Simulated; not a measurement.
# How the valence spectrum of FeS₂ changes with photon energy

Marcasite (FeS₂) (space group Pnnm, No. 58), a = 4.440 Å, b = 5.390 Å and c = 3.370 Å. Calculated with the PBE functional (a plane-wave cutoff of 420 eV and 6 × 6 × 8 k-points); the density of states was taken on 10 × 8 × 12 k-points. Each shell's density of states is weighted with its atomic cross section and its angular factor (unpolarised light, analyser at 90°) and broadened (Gaussian of 0.6 eV, Lorentzian of 0.2 eV growing by 0.03 eV per eV of depth).

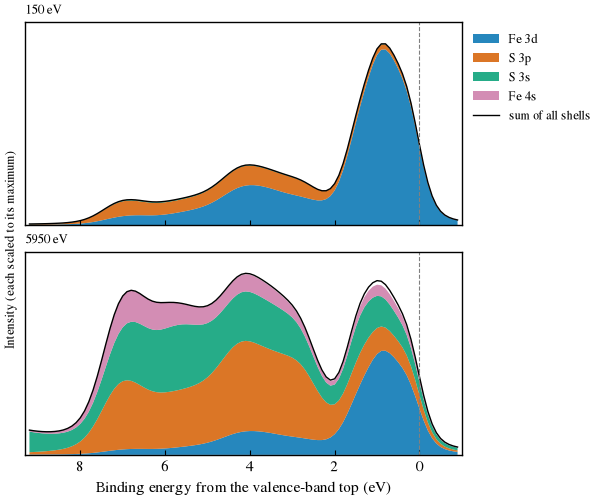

At 150 eV the plotted intensity is mostly Fe 3d (80 %) with S 3p (19 %). At 5950 eV the plotted intensity is a mix of S 3p (38 %), S 3s (31 %) and Fe 3d (20 %). The share of S 3s grows the most on going to the higher photon energy. Between 150 and 5950 eV the cross section per electron falls by a factor of 240000 for Fe 3d and of 28000 for S 3p. Another strong line lies outside the plot: S 3s at 12.4 eV (with 5950 eV photons).

The levels are Kohn–Sham ones, so measured peaks can lie elsewhere, and satellites and background are missing.

Measured cost: 29 s on 4 threads of AMD EPYC 7B13 (Zen 3), shared host (SCF, bands and DOS, PBE, spin-polarised, FeS2, 6 atoms, k-mesh 6×6×8, cutoff 420 eV, dense mesh 10×8×12).
